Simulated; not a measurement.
**Geometry relaxation, with input and output: BaTiO₃**

- system: BaTiO₃ (P4mm, 15 atoms in the cell)
- method: DFT PBE, scalar-relativistic, plane waves, PAW, no spin polarisation

The structure derives from a Materials Project entry. It belongs to a series of runs on one base structure; here: 0 of 3 Ba sites taken by Cd, cell and atoms relaxed.

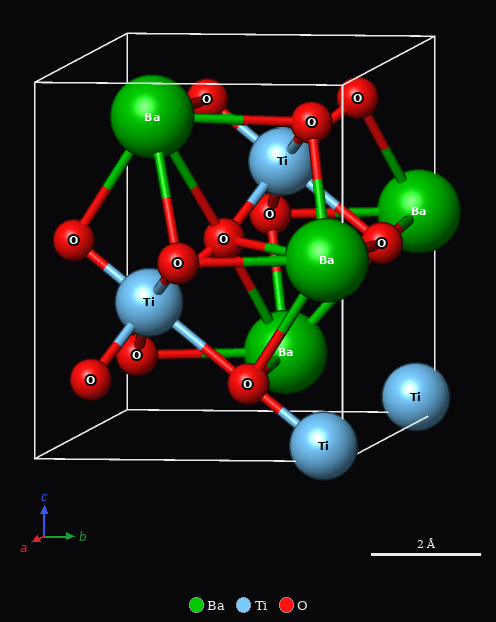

*The starting structure (ball-and-stick view of the cell of the calculation, seen slightly off an axis).*

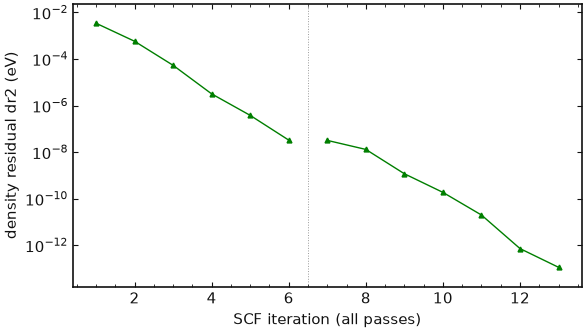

*Convergence of the self-consistent field: density residual dr2 against the SCF iteration. The dotted lines part the SCF passes of the relaxation: geometry steps, rejected trials and re-solves on a re-selected basis.*

The passes take 6 and 7 iterations.

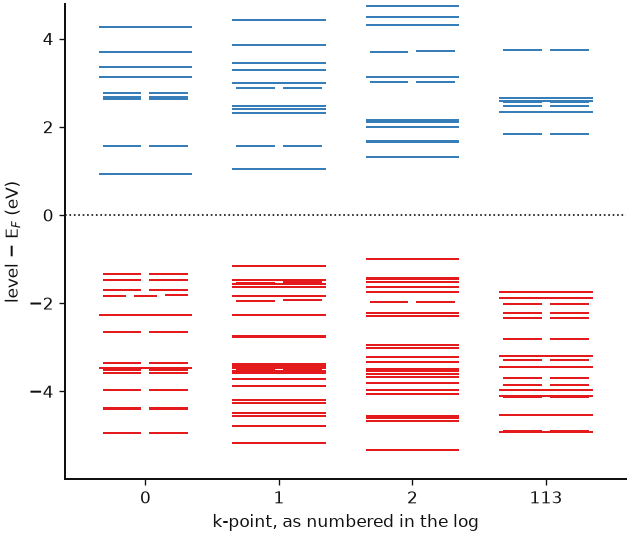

*Kohn–Sham levels near the Fermi level (dotted) at the few k-points that the log prints; levels within 0.02 eV of each other stand side by side.*

Among these points the highest filled and lowest empty levels are 1.91 eV apart; the gap on the full mesh, 1.84 eV, has an edge at a point that isn't printed.

These pictures come from the run below.

**The input**
```yaml
crystal:
  lattice:
    - [3.9854497964, -3.9854497964, 0.0]
    - [0.0, 3.9854497964, -4.2004826705]
    - [3.9854497964, 3.9854497964, 4.2004826705]
  atoms:
    - { symbol: Ba, position: [0.9695747588, 0.9391495176, 0.5304252412] }
    - { symbol: Ba, position: [0.6362414255, 0.2724828509, 0.8637585745] }
    - { symbol: Ba, position: [0.3029080921, 0.6058161843, 0.1970919079] }
    - { symbol: Ti, position: [0.9638590951, 0.9277181902, 0.0361409049] }
    - { symbol: Ti, position: [0.6305257618, 0.2610515235, 0.3694742382] }
    - { symbol: Ti, position: [0.2971924284, 0.5943848568, 0.7028075716] }
    - { symbol: O, position: [0.8132518175, 0.126503635, 0.1867481825] }
    - { symbol: O, position: [0.4799184842, 0.4598369683, 0.5200815158] }
    - { symbol: O, position: [0.1465851508, 0.7931703016, 0.8534148492] }
    - { symbol: O, position: [0.3132518175, 0.126503635, 0.1867481825] }
    - { symbol: O, position: [0.9799184842, 0.4598369683, 0.5200815158] }
    - { symbol: O, position: [0.6465851508, 0.7931703016, 0.8534148492] }
    - { symbol: O, position: [0.8200635145, 0.6401270289, 0.1799364855] }
    - { symbol: O, position: [0.4867301811, 0.9734603623, 0.5132698189] }
    - { symbol: O, position: [0.1533968478, 0.3067936956, 0.8466031522] }
basis:
  ecutwfc: 420
kpoints:
  mp_grid: { grid: [8, 8, 6] }
hamiltonian:
  xc: pbe
scf:
  occupations: { method: gaussian, width: 0.01 }
output:
  forces: true
  stress: true
  eigenvalues: true
relax:
  adjacent_minimum: "off"
  f_tol: 0.015
  max_steps: 60
  cell: { stress_tol: 0.15 }
```

Run as:
```bash
dft run input.yaml --threads 2 --pin off --max-ram 5120MiB --backend cpu --events-out ev --progress --plain --runs-dir out
```

**Log**
```
Engine: dft, x86_64-unknown-linux-gnu
Pseudopotentials: kind: paw
Pseudopotential: Ba, paw, valence charge 10, recommended cutoff 420 eV (normal), Ba.paw
Pseudopotential: Ti, paw, valence charge 12, recommended cutoff 420 eV (normal), Ti.paw
Pseudopotential: O, paw, valence charge 6, recommended cutoff 420 eV (normal), O.paw
Functional definition: PBE
  parameter kappa = 0.804
  parameter beta = 0.06672455060314922
  exchange = pbe_x(kappa = kappa, mu = beta*pi^2/3)
  correlation = pbe_c(beta = beta)
Crystal: 15 atoms, lattice volume = 200.159 Å³
Basis set: ecut = 420 eV, 3911 PW (Γ), exchange–correlation on 80×80×96 points (8 copies of the dense FFT grid, shifted against one another)
Bands: 75, of which v1, the nominal top of the filled ones, is band 60 counted from 1 (59 counted from 0)
Symmetry: 6 space group operations
Space group: P4mm (ITA 99), of the structure as read, at distance tolerance 5.8e-5 Å
k-points: 114 of 384 (time reversal used)
Non-local potential: Ba, projectors of the file, l = 0: 3, l = 1: 2, l = 2: 2, l = 3: 2
Non-local potential: Ti, projectors of the file, l = 0: 3, l = 1: 2, l = 2: 3, l = 3: 1
Non-local potential: O, projectors of the file, l = 0: 2, l = 1: 2, l = 2: 1
PAW form: soft (Blöchl's): semilocal exchange-correlation on the pseudo side does not see the compensation charge
PAW one-centre angular grid: Ba, 194 points (default); XC on 64 Gauss nodes
PAW one-centre angular grid: Ti, 590 points (default); XC on 64 Gauss nodes
PAW one-centre angular grid: O, 110 points (default); XC on 64 Gauss nodes
Initial density: superposition of atomic densities (neutral atoms: chi_scale 0, normalization atom), corrected by the library's trained network
Initial wavefunctions: pseudopotential atomic-orbital guess
Functional: x = pbe(κ = 0.804, μ = 0.2195149727645171), c = pbe(β = 0.06672455060314922)
SCF iter   1: F=—  HF=-30478.856985 eV  |F-HF|=—  |Δ(HF+E_count)|=         —  Δρ=1.53e-3  dr2=3.45e-3  ethr=1.77e-3  ⟨swp⟩=6.1  Hψ=35992  notcnv=0  defer=82
preconditioner: auto → Resta (q_TF=auto, 2.505 Å⁻¹)  ε∞=5.6  [insulator: Δε(μ)=1.820 eV  Ē_g=11.928 eV  σ=0.010 eV  W_gap=1.00  n_scr=54 (ndim 8)  ℏωp=25.7 eV  f_vac=0.000  D(μ)=0.00/eV (n_scr^D=0)  ε∞_Penn≈5.6]
SCF iter   2: F=—  HF=-30478.856569 eV  |F-HF|=—  |Δ(HF+E_count)|=   4.16e-4  Δρ=6.87e-4  dr2=5.80e-4  ethr=2.88e-6  ⟨swp⟩=2.0  Hψ=17735  notcnv=0  defer=735
SCF iter   3: F=—  HF=-30478.857167 eV  |F-HF|=—  |Δ(HF+E_count)|=   5.98e-4  Δρ=1.49e-4  dr2=5.37e-5  ethr=4.83e-7  ⟨swp⟩=2.1  Hψ=11132  notcnv=0  defer=735
SCF iter   4: F=—  HF=-30478.857276 eV  |F-HF|=—  |Δ(HF+E_count)|=   1.09e-4  Δρ=3.50e-5  dr2=3.19e-6  ethr=4.47e-8  ⟨swp⟩=2.2  Hψ=13956  notcnv=0  defer=735
SCF iter   5: F=—  HF=-30478.857277 eV  |F-HF|=—  |Δ(HF+E_count)|=   5.78e-7  Δρ=1.32e-5  dr2=3.80e-7  ethr=2.66e-9  ⟨swp⟩=2.0  Hψ=12174  notcnv=0  defer=735
SCF iter   6: F=-30478.857277 eV  HF=-30478.857277 eV  |F-HF|=7.76e-9  |Δ(HF+E_count)|=   4.82e-8  Δρ=3.53e-6  dr2=3.29e-8  ethr=8.33e-11  ⟨swp⟩=11.6  Hψ=41520  notcnv=0
SCF 1 converged in 6 iterations: F = -30478.857277 eV  dr2 = 3.29e-8
  greatest PAW one-centre occupation: 0.999 electrons in one spin orbital (limit 2), on the Ti atom at site 5 (counted from 0), in its partial waves of l = 0
relax step   1: F+E_penalty+E_count = -30478.85727671 eV  Δ(F+E_penalty+E_count) = +0.000e0 eV  max|allowed force component| = 2.099e-3 eV/Å  Δτ_max = 0.0000 Å  P = +0.021 GPa  Ω = 200.159 Å³  (6 SCF iters, dr2 threshold 1.00e-7 eV, accepted)
Initial density: handed on by an earlier stage of this run
Initial wavefunctions: pseudopotential atomic-orbital guess (no wavefunctions were taken with the density)
iter 1 solved again at ethr=7.11e-8 eV; its pass at ethr=3.10e-3 eV (dr2=8.53e-5 eV) is discarded
SCF iter   1: F=—  HF=-30478.857169 eV  |F-HF|=—  |Δ(HF+E_count)|=         —  Δρ=3.76e-6  dr2=3.20e-8  ethr=7.11e-8  ⟨swp⟩=4.1  Hψ=63429  notcnv=0
preconditioner: auto → Resta (q_TF=auto, 2.505 Å⁻¹)  ε∞=5.6  [insulator: Δε(μ)=1.844 eV  Ē_g=11.941 eV  σ=0.010 eV  W_gap=1.00  n_scr=54 (ndim 8)  ℏωp=25.7 eV  f_vac=0.000  D(μ)=0.00/eV (n_scr^D=0)  ε∞_Penn≈5.6]
SCF iter   2: F=—  HF=-30478.857277 eV  |F-HF|=—  |Δ(HF+E_count)|=   1.07e-4  Δρ=2.12e-6  dr2=1.31e-8  ethr=2.66e-11  ⟨swp⟩=3.8  Hψ=16739  notcnv=0
iter 3 did not close the SCF: its close was put off for the readings that it lacked (scf_convergence_deferred on its scf_iter line)
SCF iter   3: F=-30478.857277 eV  HF=-30478.857277 eV  |F-HF|=2.55e-10  |Δ(HF+E_count)|=   4.86e-9  Δρ=8.59e-7  dr2=1.18e-9  ethr=1.09e-11  ⟨swp⟩=2.0  Hψ=12080  notcnv=0
iter 4 did not close the SCF: its close was put off for the readings that it lacked (scf_convergence_deferred on its scf_iter line)
SCF iter   4: F=-30478.857277 eV  HF=-30478.857277 eV  |F-HF|=5.82e-11  |Δ(HF+E_count)|=  4.29e-10  Δρ=4.20e-7  dr2=1.87e-10  ethr=1.00e-12  ⟨swp⟩=2.2  Hψ=14128  notcnv=0
iter 5 did not close the SCF: its close was put off for the readings that it lacked (scf_convergence_deferred on its scf_iter line)
SCF iter   5: F=-30478.857277 eV  HF=-30478.857277 eV  |F-HF|=1.46e-11  |Δ(HF+E_count)|=  8.37e-11  Δρ=1.10e-7  dr2=1.99e-11  ethr=1.00e-12  ⟨swp⟩=1.0  Hψ=8550  notcnv=0
iter 6 did not close the SCF: its close was put off for the readings that it lacked (scf_convergence_deferred on its scf_iter line)
SCF iter   6: F=-30478.857277 eV  HF=-30478.857277 eV  |F-HF|=1.09e-11  |Δ(HF+E_count)|=  1.46e-11  Δρ=3.27e-8  dr2=7.20e-13  ethr=1.00e-12  ⟨swp⟩=1.0  Hψ=8551  notcnv=0
SCF iter   7: F=-30478.857277 eV  HF=-30478.857277 eV  |F-HF|=3.64e-12  |Δ(HF+E_count)|=    0.00e0  Δρ=1.18e-8  dr2=1.13e-13  ethr=1.00e-12  ⟨swp⟩=2.8  Hψ=19416  notcnv=0
SCF 2 converged in 7 iterations: F = -30478.857277 eV  dr2 = 1.13e-13
relax step   2: F+E_penalty+E_count = -30478.85727672 eV  Δ(F+E_penalty+E_count) = -1.800e-8 eV  max|allowed force component| = 2.179e-3 eV/Å  Δτ_max = 0.0000 Å  P = +0.021 GPa  Ω = 200.159 Å³  stress off target by 3.82e-2 GPa  SCF on the basis re-selected at this cell (its energy is not comparable with the rows above)  (7 SCF iters)
basis re-selected at this cell: Δ(F+E_penalty+E_count) = -1.800e-8 eV, ΔP = -0.000 GPa vs the last step (what re-selecting the basis moved, of the pressure what is left beyond the Pulay correction that the steps carried, after the strain that the cell walked since its last selection, with what the two solves' SCF thresholds leave and, on support functions, any second-order correction that the steps lacked; it is no measure of the basis error at this ecutwfc). This SCF's stress stands 3.82e-2 GPa from its target on what of the cell is left free (relax.cell.stress_tol is 1.50e-1 GPa) and its largest allowed force component is 2.18e-3 eV/Å (relax.f_tol is 1.50e-2 eV/Å): within both
SCF converged after 7 iterations
Free energy (F): -30478.857277 eV
Harris-Foulkes:  -30478.857277 eV  (|F-HF|=3.64e-12)
Internal energy: -30478.857277 eV  (E = F + TS)
E sigma→0 (E₀):  -30478.857277 eV
Fermi energy:    10.897784 eV
--- Per-component energies (eV) ---
  E_band       = -484.445473
  E_kinetic    = 2905.887272
  E_local      = -6533.105714  (includes V_loc(G=0)·N_el)
  E_nonlocal   = 611.273756
  E_hartree    = 2547.513119
  E_xc         = -1472.672521
  E_vxc        = -1635.951396  (∫ρ·V_xc dr)
  E_paw        = -20233.899634  (= ΣΔE_a)
  E_vpaw       = -927.597921  (= ΣTr[D̂ρ^β])
  E_aug_tail   = 0.022286  (compensation charges beyond the density's cutoff)
  E_ewald      = -8303.875841
  E_smearing   = -0.000000  (= −TS)
  E_closure    = 0.000000  (closes the sum)
  Σ components = -30478.857277   (vs F -30478.857277, Δ=0.00e0)
--- Forces (eV/Å), atoms counted from 1 ---
  atom   1  Ba     0.00000397     0.00000397    -0.00193412
  atom   2  Ba     0.00000397     0.00000397    -0.00193412
  atom   3  Ba     0.00000397     0.00000397    -0.00193412
  atom   4  Ti     0.00000208     0.00000208     0.00217913
  atom   5  Ti     0.00000208     0.00000208     0.00217913
  atom   6  Ti     0.00000208     0.00000208     0.00217913
  atom   7  O     -0.00000538    -0.00000418    -0.00081018
  atom   8  O     -0.00000538    -0.00000418    -0.00081018
  atom   9  O     -0.00000538    -0.00000418    -0.00081018
  atom  10  O     -0.00000418    -0.00000538    -0.00081018
  atom  11  O     -0.00000418    -0.00000538    -0.00081018
  atom  12  O     -0.00000418    -0.00000538    -0.00081018
  atom  13  O      0.00000351     0.00000351     0.00137530
  atom  14  O      0.00000351     0.00000351     0.00137530
  atom  15  O      0.00000351     0.00000351     0.00137530
  max |Σ_I F_I| component: 1.40e-7 eV/Å
--- Stress (GPa, compression-positive) ---
        0.012407       0.000054       0.000033
        0.000054       0.012407       0.000033
        0.000033       0.000033       0.038218
  P = ⅓ Tr σ = 0.0210 GPa (0.210 kbar)
--- Band table (eV; the first three rows and the last of 114) ---
  k-point 0: bands = ["-46.5876", "-46.5859", "-46.5859", "-22.9514", "-22.9514", "-22.9341", "-22.8347", "-22.8347", "-22.8344", "-22.8344", "-22.7982", "-22.7982", "-15.0492", "-14.8716", "-14.8716", "-6.9958", "-6.5948", "-6.5948", "-6.4188", "-6.2727", "-6.2727", "-6.2544", "-6.1286", "-6.1286", "-0.6344", "-0.6344", "-0.5237", "-0.5237", "-0.2658", "-0.1898", "-0.1898", "-0.1890", "-0.1890", "5.9469", "5.9469", "6.5018", "6.5018", "6.5258", "6.5258", "6.9330", "6.9330", "7.3207", "7.3207", "7.3847", "7.3847", "7.4244", "7.5473", "7.5473", "8.2370", "8.2370", "8.6292", "9.0692", "9.0692", "9.0769", "9.2073", "9.2073", "9.4300", "9.4300", "9.5486", "9.5486", "11.8198", "12.4525", "12.4525", "13.5298", "13.5298", "13.5696", "13.5696", "13.6588", "13.6588", "14.0373", "14.2470", "14.5834", "15.1584", "16.0356", "16.0356"]
  k-point 1: bands = ["-46.5876", "-46.5863", "-46.5856", "-22.9543", "-22.9478", "-22.9349", "-22.8409", "-22.8407", "-22.8270", "-22.8266", "-22.7997", "-22.7996", "-15.0405", "-14.9044", "-14.8465", "-6.9943", "-6.7408", "-6.4683", "-6.4176", "-6.3337", "-6.2517", "-6.1867", "-6.1667", "-6.0926", "-0.7757", "-0.6863", "-0.4828", "-0.4609", "-0.3790", "-0.2489", "-0.1940", "-0.1511", "0.0435", "5.7372", "6.1217", "6.3324", "6.4166", "6.6233", "6.7068", "7.0115", "7.1684", "7.3190", "7.3519", "7.3805", "7.3845", "7.4363", "7.4691", "7.5074", "8.1331", "8.1543", "8.6217", "8.9391", "8.9589", "9.0607", "9.2652", "9.3268", "9.3569", "9.3713", "9.4208", "9.7473", "11.9424", "12.4649", "12.4730", "13.2223", "13.3014", "13.3738", "13.7715", "13.7853", "13.8825", "14.1964", "14.3442", "14.7478", "15.3136", "15.7659", "16.0941"]
  k-point 2: bands = ["-46.5874", "-46.5867", "-46.5854", "-22.9562", "-22.9439", "-22.9370", "-22.8449", "-22.8449", "-22.8187", "-22.8182", "-22.8041", "-22.8039", "-15.0163", "-14.9424", "-14.8308", "-6.9824", "-6.8639", "-6.4125", "-6.3949", "-6.3745", "-6.2429", "-6.2005", "-6.0966", "-6.0666", "-0.8755", "-0.8411", "-0.6463", "-0.3520", "-0.2765", "-0.2270", "-0.2128", "-0.0386", "0.1393", "5.5721", "6.2199", "6.2973", "6.3404", "6.8402", "6.9324", "7.0890", "7.2177", "7.3027", "7.3484", "7.3799", "7.3927", "7.4090", "7.5533", "7.6740", "7.8868", "7.9434", "8.6068", "8.6679", "8.9175", "8.9200", "9.1487", "9.2758", "9.3670", "9.4417", "9.4706", "9.9103", "12.2239", "12.5479", "12.5683", "12.8862", "13.0171", "13.0550", "13.9206", "13.9227", "14.0276", "14.5923", "14.6086", "15.2032", "15.3849", "15.6448", "15.7308"]
  k-point 113: bands = ["-46.5866", "-46.5866", "-46.5863", "-22.9597", "-22.9388", "-22.9388", "-22.8468", "-22.8468", "-22.8221", "-22.8217", "-22.7994", "-22.7994", "-14.9291", "-14.9291", "-14.8974", "-7.0388", "-7.0388", "-6.6357", "-6.4370", "-6.3389", "-6.3389", "-6.1480", "-6.0867", "-6.0867", "-0.5276", "-0.2418", "-0.1862", "-0.1862", "-0.0981", "-0.0970", "-0.0970", "0.0467", "0.0467", "5.9714", "5.9947", "5.9947", "6.3669", "6.7740", "6.7740", "6.8006", "6.9231", "7.0366", "7.0366", "7.1910", "7.1910", "7.4403", "7.6141", "7.6141", "7.7084", "8.0785", "8.0785", "8.5716", "8.5716", "8.6801", "8.6801", "8.8710", "8.8710", "9.0234", "9.1412", "9.1623", "12.7342", "12.7342", "13.2241", "13.3806", "13.3806", "13.4571", "13.4571", "13.4917", "13.5553", "14.6511", "14.6511", "15.7835", "15.7835", "15.8440", "16.4559"]
--- Relaxed structure (1 steps of the walk, 1 accepted, 1 SCFs on fresh bases) ---
  F+E_penalty+E_count = -30478.85727672 eV   max|allowed force component| = 2.179e-3 eV/Å   (the final SCF, on the basis selected at the relaxed cell)
  cell:  # Å, volume = 200.1590 Å³
    - [3.9854497964, -3.9854497964, 0.0]
    - [0.0, 3.9854497964, -4.2004826705]
    - [3.9854497964, 3.9854497964, 4.2004826705]
  atoms:
    - { symbol: Ba, position: [0.9695747587999998, 0.9391495175999998, 0.5304252411999999] }
    - { symbol: Ba, position: [0.6362414254666664, 0.27248285093333313, 0.8637585745333332] }
    - { symbol: Ba, position: [0.30290809213333325, 0.6058161842666666, 0.19709190786666658] }
    - { symbol: Ti, position: [0.9638590950833332, 0.9277181901666667, 0.03614090489999999] }
    - { symbol: Ti, position: [0.6305257617499999, 0.26105152349999994, 0.36947423823333325] }
    - { symbol: Ti, position: [0.2971924284166666, 0.5943848568333332, 0.7028075715666665] }
    - { symbol: O, position: [0.8132518174833332, 0.1265036349666666, 0.18674818249999997] }
    - { symbol: O, position: [0.4799184841499999, 0.4598369682999999, 0.5200815158333332] }
    - { symbol: O, position: [0.14658515081666662, 0.7931703016333331, 0.8534148491666664] }
    - { symbol: O, position: [0.31325181748333325, 0.12650363496666664, 0.1867481825] }
    - { symbol: O, position: [0.9799184841499999, 0.4598369682999999, 0.5200815158333332] }
    - { symbol: O, position: [0.6465851508166667, 0.7931703016333332, 0.8534148491666665] }
    - { symbol: O, position: [0.8200635144666665, 0.6401270289333332, 0.17993648553333327] }
    - { symbol: O, position: [0.4867301811333331, 0.9734603622666664, 0.5132698188666666] }
    - { symbol: O, position: [0.15339684779999987, 0.30679369559999986, 0.8466031521999998] }
```

**Trajectory as extended XYZ (Å, eV, eV/Å), 2 frames, from step=1 to step=2**
```
15
Lattice="3.9855 -3.9855 0.0000 0.0000 3.9855 -4.2005 3.9855 3.9855 4.2005" Properties=species:S:1:pos:R:3:forces:R:3 step=1 energy=-30478.85728 pressure_GPa=0.02
Ba    5.9782    1.9927   -1.7168    0.0000   0.0000  -0.0019
Ba    5.9782    1.9927    2.4836    0.0000   0.0000  -0.0019
Ba    1.9927    1.9927   -1.7168    0.0000   0.0000  -0.0019
Ti    3.9855    0.0000   -3.7451    0.0000   0.0000   0.0021
Ti    3.9855    0.0000    0.4554    0.0000   0.0000   0.0021
Ti    3.9855    3.9855    0.4554    0.0000   0.0000   0.0021
O     3.9855   -1.9927    0.2531    0.0000   0.0000  -0.0008
O     3.9855    1.9927    0.2531    0.0000   0.0000  -0.0008
O     3.9855    5.9782    0.2531    0.0000   0.0000  -0.0008
O     1.9927    0.0000    0.2531    0.0000   0.0000  -0.0008
O     5.9782    0.0000    0.2531    0.0000   0.0000  -0.0008
O     5.9782    3.9855    0.2531    0.0000   0.0000  -0.0008
O     3.9855    0.0000   -1.9330    0.0000   0.0000   0.0015
O     3.9855    3.9855   -1.9330    0.0000   0.0000   0.0015
O     3.9855    3.9855    2.2675    0.0000   0.0000   0.0015
15
Lattice="3.9855 -3.9855 0.0000 0.0000 3.9855 -4.2005 3.9855 3.9855 4.2005" Properties=species:S:1:pos:R:3:forces:R:3 step=2 energy=-30478.85728 pressure_GPa=0.02
Ba    5.9782    1.9927   -1.7168    0.0000   0.0000  -0.0019
Ba    5.9782    1.9927    2.4836    0.0000   0.0000  -0.0019
Ba    1.9927    1.9927   -1.7168    0.0000   0.0000  -0.0019
Ti    3.9855    0.0000   -3.7451    0.0000   0.0000   0.0022
Ti    3.9855    0.0000    0.4554    0.0000   0.0000   0.0022
Ti    3.9855    3.9855    0.4554    0.0000   0.0000   0.0022
O     3.9855   -1.9927    0.2531    0.0000   0.0000  -0.0008
O     3.9855    1.9927    0.2531    0.0000   0.0000  -0.0008
O     3.9855    5.9782    0.2531    0.0000   0.0000  -0.0008
O     1.9927    0.0000    0.2531    0.0000   0.0000  -0.0008
O     5.9782    0.0000    0.2531    0.0000   0.0000  -0.0008
O     5.9782    3.9855    0.2531    0.0000   0.0000  -0.0008
O     3.9855    0.0000   -1.9330    0.0000   0.0000   0.0014
O     3.9855    3.9855   -1.9330    0.0000   0.0000   0.0014
O     3.9855    3.9855    2.2675    0.0000   0.0000   0.0014
```

**Results in brief**

```csv
quantity,value
outcome,converged
space group (tolerance 0.01 Å),P4mm (99)
electrons treated,120
free energy,−30478.8573 eV
Fermi energy,10.898 eV
gap on the k-point mesh,1.84 eV
pressure,0.02 GPa
final volume,200.16 Å³
largest force (length of the vector) at the end,0.002 eV/Å
final cell,"a = 5.636 Å, b = 5.790 Å, c = 7.029 Å, α = 92.48°, β = 90.00°, γ = 119.12°"
hardware,"2 threads of Intel Xeon @ 2.50GHz (Skylake/Cascade Lake), 192 GiB of memory available, shared host"
wall time,3.4 min (CPU time 6.7 min)
peak memory,1.5 GiB
```
